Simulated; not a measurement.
# Geometry relaxation of SiNH5

- system: SiNH5
- method: RKS PBE0-D4/def2-TZVP

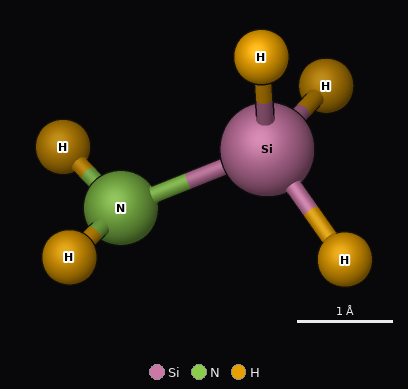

Fig. 1: The starting structure (ball-and-stick view, seen at a tilt).

### Input file
```yaml
crystal:
  periodic: [false, false, false]
  atoms:
    - {symbol: Si, position_ang: [0.003083, 0.805872, 1.109297]}
    - {symbol: N, position_ang: [0.031305, -0.817160, 0.486958]}
    - {symbol: H, position_ang: [1.155177, 1.528426, 0.513819]}
    - {symbol: H, position_ang: [-1.279584, 1.417071, 0.688398]}
    - {symbol: H, position_ang: [0.114582, 0.905843, 2.592698]}
    - {symbol: H, position_ang: [-0.784011, -1.388086, 0.662338]}
    - {symbol: H, position_ang: [0.861987, -1.366209, 0.657977]}
basis:
  gaussian: {orbitals: def2-TZVP}
hamiltonian: {xc: pbe0, dispersion: d4}
relax: {f_tol: 0.005, max_steps: 200}
```

Machine: 4 threads of AMD EPYC, 31 GiB of memory available, shared host.

Run as:
```bash
dft run in.yaml --threads 4 --pin off --events-out ev --progress --plain --max-ram 9574MiB
```

### Output
```
Functional definition: PBE0
  name "PBE0"
  cite "Adamo & Barone, J. Chem. Phys. 110, 6158 (1999) doi:10.1063/1.478522"
  cite "Perdew, Burke & Ernzerhof, Phys. Rev. Lett. 77, 3865 (1996) doi:10.1103/PhysRevLett.77.3865"
  parent pbe
  parameter a = 0.25
  parameter kappa = 0.804
  parameter beta = 0.06672455060314922
  exchange = (1 - a)*pbe_x(kappa = kappa, mu = beta*pi^2/3) + a*exact_x
  correlation = pbe_c(beta = beta)
643 factors; their error is unknown
mean field evaluation 1: about -9439.5352 eV, gradient 5.6e1 eV
mean field evaluation 2: about -9431.8010 eV, gradient 7.7e1 eV
mean field evaluation 4: about -9445.2084 eV, gradient 1.1e0 eV
mean field evaluation 8: about -9445.2467 eV, gradient 2.2e-2 eV
mean field -9445.24674633 eV, -347.1064157095 hartree, gradient 4.7e-5 eV, S^2 0.000000; 0 other end points of the search recorded, 0 dependent functions left out
the calculation of the forces begins
reference -9445.24677340 eV, -347.1064167042 hartree; 13, 13 occupied and 85, 85 virtual orbitals, 643 factors
relax step   1: F+E_penalty+E_count = -9445.31603399 eV  Δ(F+E_penalty+E_count) = +0.000e0 eV  max|allowed force component| = 4.319e-1 eV/Å  Δτ_max = 0.0000 Å  (23 SCF iters, accepted)
these checks for a lower state are left out or cut short: starts, cluster_reference, orbital_swaps, neighbouring_geometries, increment
643 factors; their error is unknown
mean field evaluation 16: about -9445.2163 eV, gradient 2.3e-3 eV
mean field -9445.25103774 eV, -347.1065734159 hartree, gradient 9.2e-6 eV, S^2 0.000000; 0 other end points of the search recorded, 0 dependent functions left out
the calculation of the forces begins
reference -9445.25106476 eV, -347.1065744090 hartree; 13, 13 occupied and 85, 85 virtual orbitals, 643 factors
relax step   2: F+E_penalty+E_count = -9445.32032928 eV  Δ(F+E_penalty+E_count) = -4.295e-3 eV  max|allowed force component| = 1.967e-1 eV/Å  Δτ_max = 0.0207 Å  (28 SCF iters, accepted)
these checks for a lower state are left out or cut short: starts, cluster_reference, orbital_swaps, neighbouring_geometries, increment
643 factors; their error is unknown
mean field -9445.25331377 eV, -347.1066570585 hartree, gradient 9.1e-6 eV, S^2 0.000000; 0 other end points of the search recorded, 0 dependent functions left out
the calculation of the forces begins
reference -9445.25334076 eV, -347.1066580501 hartree; 13, 13 occupied and 85, 85 virtual orbitals, 643 factors
relax step   3: F+E_penalty+E_count = -9445.32268277 eV  Δ(F+E_penalty+E_count) = -2.353e-3 eV  max|allowed force component| = 7.920e-2 eV/Å  Δτ_max = 0.0178 Å  (28 SCF iters, accepted)
these checks for a lower state are left out or cut short: starts, cluster_reference, orbital_swaps, neighbouring_geometries, increment
643 factors; their error is unknown
mean field evaluation 32: about -9445.2549 eV, gradient 4.6e-5 eV
mean field -9445.25488254 eV, -347.1067147096 hartree, gradient 8.9e-6 eV, S^2 0.000000; 0 other end points of the search recorded, 0 dependent functions left out
the calculation of the forces begins
reference -9445.25490955 eV, -347.1067157023 hartree; 13, 13 occupied and 85, 85 virtual orbitals, 643 factors
relax step   4: F+E_penalty+E_count = -9445.32425654 eV  Δ(F+E_penalty+E_count) = -1.574e-3 eV  max|allowed force component| = 1.334e-1 eV/Å  Δτ_max = 0.0357 Å  (26 SCF iters, accepted)
these checks for a lower state are left out or cut short: starts, cluster_reference, orbital_swaps, neighbouring_geometries, increment
643 factors; their error is unknown
mean field -9445.25501013 eV, -347.1067193984 hartree, gradient 8.9e-6 eV, S^2 0.000000; 0 other end points of the search recorded, 0 dependent functions left out
the calculation of the forces begins
reference -9445.25503717 eV, -347.1067203923 hartree; 13, 13 occupied and 85, 85 virtual orbitals, 643 factors
relax step   5: F+E_penalty+E_count = -9445.32437979 eV  Δ(F+E_penalty+E_count) = -1.233e-4 eV  max|allowed force component| = 4.195e-2 eV/Å  Δτ_max = 0.0104 Å  (27 SCF iters, accepted)
these checks for a lower state are left out or cut short: starts, cluster_reference, orbital_swaps, neighbouring_geometries, increment
643 factors; their error is unknown
mean field -9445.25511802 eV, -347.1067233635 hartree, gradient 8.9e-6 eV, S^2 0.000000; 0 other end points of the search recorded, 0 dependent functions left out
the calculation of the forces begins
reference -9445.25514506 eV, -347.1067243572 hartree; 13, 13 occupied and 85, 85 virtual orbitals, 643 factors
relax step   6: F+E_penalty+E_count = -9445.32448600 eV  Δ(F+E_penalty+E_count) = -1.062e-4 eV  max|allowed force component| = 4.067e-2 eV/Å  Δτ_max = 0.0048 Å  (29 SCF iters, accepted)
these checks for a lower state are left out or cut short: starts, cluster_reference, orbital_swaps, neighbouring_geometries, increment
643 factors; their error is unknown
mean field -9445.25516576 eV, -347.1067251176 hartree, gradient 8.9e-6 eV, S^2 0.000000; 0 other end points of the search recorded, 0 dependent functions left out
the calculation of the forces begins
reference -9445.25519279 eV, -347.1067261110 hartree; 13, 13 occupied and 85, 85 virtual orbitals, 643 factors
relax step   7: F+E_penalty+E_count = -9445.32453715 eV  Δ(F+E_penalty+E_count) = -5.115e-5 eV  max|allowed force component| = 2.509e-3 eV/Å  Δτ_max = 0.0021 Å  (29 SCF iters, accepted)
643 factors; their error is unknown
mean field evaluation 64: about -9445.2196 eV, gradient 2.8e-2 eV
```

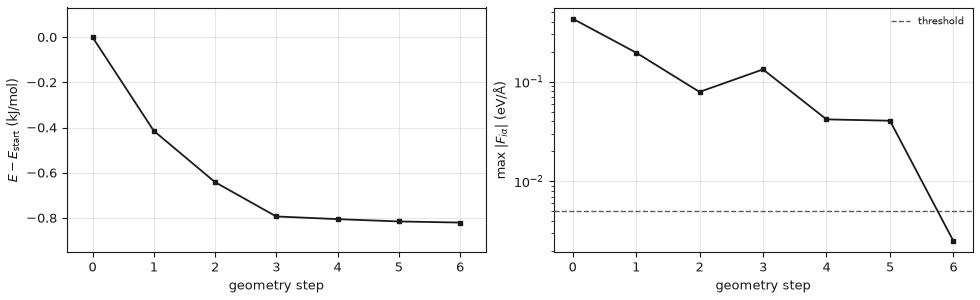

Fig. 2: Progress of the relaxation, step by step (the first geometry is step 0 here and step 1 in the log).

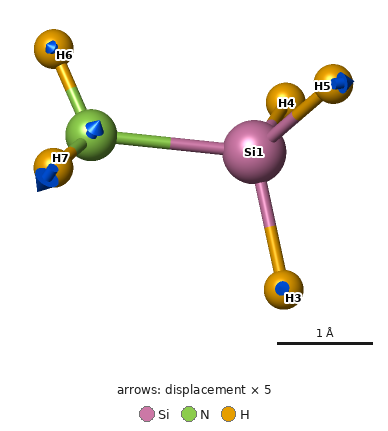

Fig. 3: The starting structure with the displacements as blue arrows, magnified 5 times (ball-and-stick view, seen at a tilt). The two geometries are laid on each other by the best rigid fit. After 6 geometry steps the energy has fallen by 0.82 kJ/mol. The largest force component goes from 0.43 to 0.0025 eV/Å. H7 moves most after the best rigid fit: 0.076 Å. By element the largest moves are H 0.076 Å, N 0.044 Å, Si 0.014 Å. Distances before and after: Si1–N2 1.738 → 1.720 Å. Among the angles that change: Si1–N2–H6 116.9° → 119.6°. (Atoms are counted from 1 in the order of the input.)

```
mean field -9445.25516575 eV, -347.1067251176 hartree, gradient 3.4e-5 eV, S^2 0.000000; 1 other end points of the search recorded, 0 dependent functions left out
the calculation of the forces begins
reference -9445.25519279 eV, -347.1067261110 hartree; 13, 13 occupied and 85, 85 virtual orbitals, 643 factors
Total energy: -9445.32456418 eV, -347.1092754629 hartree
Atom 0 at     0.003813     0.794730     1.118169 Å, force     0.000574     0.000198    -0.000476 eV/Å
Atom 1 at     0.022833    -0.821502     0.529900 Å, force    -0.000996     0.002242    -0.000401 eV/Å
Atom 2 at     1.164743     1.510580     0.528781 Å, force     0.000067     0.000034    -0.000037 eV/Å
Atom 3 at    -1.270460     1.422003     0.682139 Å, force     0.000119     0.001001    -0.000273 eV/Å
Atom 4 at     0.092483     0.951924     2.601297 Å, force    -0.000530    -0.000156     0.000739 eV/Å
Atom 5 at    -0.782360    -1.410480     0.668850 Å, force    -0.001326    -0.002509     0.000949 eV/Å
Atom 6 at     0.871487    -1.361497     0.582351 Å, force     0.002092    -0.000810    -0.000501 eV/Å
Dipole moment:     0.012202    -0.276082     0.072233 e Å
```

### Trajectory as extended XYZ (Å, eV, eV/Å), 7 frames, from step=1 to step=7
```
7
Properties=species:S:1:pos:R:3:forces:R:3 step=1 energy=-9445.31603
Si    0.0031    0.8059    1.1093    0.1003  -0.4319  -0.1712
N     0.0313   -0.8172    0.4870   -0.0581   0.1834   0.1905
H     1.1552    1.5284    0.5138   -0.0039   0.0522   0.0238
H    -1.2796    1.4171    0.6884   -0.0391   0.0454   0.0076
H     0.1146    0.9058    2.5927   -0.0188   0.0782   0.0420
H    -0.7840   -1.3881    0.6623    0.0363   0.0342  -0.0427
H     0.8620   -1.3662    0.6580   -0.0166   0.0385  -0.0500
7
Properties=species:S:1:pos:R:3:forces:R:3 step=2 energy=-9445.32033
Si    0.0077    0.7969    1.1092    0.0028  -0.1967  -0.0907
N     0.0283   -0.8223    0.4907    0.0078   0.1516   0.1660
H     1.1557    1.5335    0.5214    0.0067  -0.0057  -0.0003
H    -1.2741    1.4172    0.6915   -0.0181   0.0100  -0.0104
H     0.1075    0.9253    2.5934    0.0036   0.0053   0.0138
H    -0.7854   -1.3942    0.6645    0.0178   0.0168  -0.0334
H     0.8629   -1.3707    0.6408   -0.0206   0.0187  -0.0450
7
Properties=species:S:1:pos:R:3:forces:R:3 step=3 energy=-9445.32268
Si    0.0072    0.7913    1.1106   -0.0206   0.0792   0.0090
N     0.0262   -0.8196    0.5018    0.0338  -0.0519   0.0719
H     1.1580    1.5261    0.5251    0.0058  -0.0116  -0.0061
H    -1.2734    1.4156    0.6878    0.0061  -0.0040   0.0003
H     0.1041    0.9335    2.5955   -0.0016  -0.0108  -0.0081
H    -0.7857   -1.3951    0.6668    0.0131  -0.0089  -0.0287
H     0.8661   -1.3661    0.6239   -0.0367   0.0081  -0.0383
7
Properties=species:S:1:pos:R:3:forces:R:3 step=4 energy=-9445.32426
Si    0.0044    0.7946    1.1170    0.0016  -0.0349   0.0000
N     0.0241   -0.8235    0.5308   -0.0035   0.1334  -0.0094
H     1.1627    1.5135    0.5271    0.0080   0.0013  -0.0041
H    -1.2708    1.4202    0.6831   -0.0082   0.0027  -0.0036
H     0.0952    0.9482    2.5999   -0.0005   0.0099   0.0072
H    -0.7853   -1.4058    0.6646   -0.0213  -0.0586   0.0071
H     0.8722   -1.3616    0.5890    0.0239  -0.0537   0.0027
7
Properties=species:S:1:pos:R:3:forces:R:3 step=5 energy=-9445.32438
Si    0.0036    0.7956    1.1181    0.0010   0.0031   0.0113
N     0.0226   -0.8206    0.5309    0.0024  -0.0292  -0.0107
H     1.1651    1.5111    0.5290   -0.0034  -0.0031   0.0007
H    -1.2704    1.4237    0.6820    0.0040  -0.0024  -0.0003
H     0.0919    0.9526    2.6017   -0.0007   0.0007  -0.0061
H    -0.7795   -1.4133    0.6691   -0.0420   0.0124   0.0054
H     0.8692   -1.3634    0.5806    0.0386   0.0185  -0.0004
7
Properties=species:S:1:pos:R:3:forces:R:3 step=6 energy=-9445.32449
Si    0.0039    0.7949    1.1189    0.0004  -0.0046  -0.0033
N     0.0229   -0.8216    0.5317   -0.0041  -0.0399   0.0038
H     1.1646    1.5103    0.5286    0.0011   0.0002   0.0013
H    -1.2702    1.4219    0.6820   -0.0010   0.0010   0.0006
H     0.0923    0.9535    2.6019   -0.0002  -0.0004   0.0002
H    -0.7836   -1.4112    0.6676    0.0407   0.0238  -0.0029
H     0.8726   -1.3620    0.5807   -0.0369   0.0199   0.0004
7
Properties=species:S:1:pos:R:3:forces:R:3 step=7 energy=-9445.32454
Si    0.0038    0.7947    1.1182    0.0006   0.0002  -0.0005
N     0.0228   -0.8215    0.5299   -0.0010   0.0022  -0.0004
H     1.1647    1.5106    0.5288    0.0001   0.0000   0.0000
H    -1.2705    1.4220    0.6821    0.0001   0.0010  -0.0003
H     0.0925    0.9519    2.6013   -0.0005  -0.0002   0.0007
H    -0.7824   -1.4105    0.6688   -0.0013  -0.0025   0.0009
H     0.8715   -1.3615    0.5824    0.0021  -0.0008  -0.0005
```

### Summary

| quantity | value |
| --- | --- |
| outcome | converged |
| total energy | −9445.3246 eV |
| mean-field energy | −9445.2552 eV |
| dispersion energy | −0.0694 eV |
| SCF solution under orbital rotations | stable |
| largest force (length of the vector) at the end | 0.003 eV/Å |
| dipole moment | 1.37 D |
| wall time | 1.9 s (CPU time 6.2 s) |
| peak memory | 0.51 GiB |
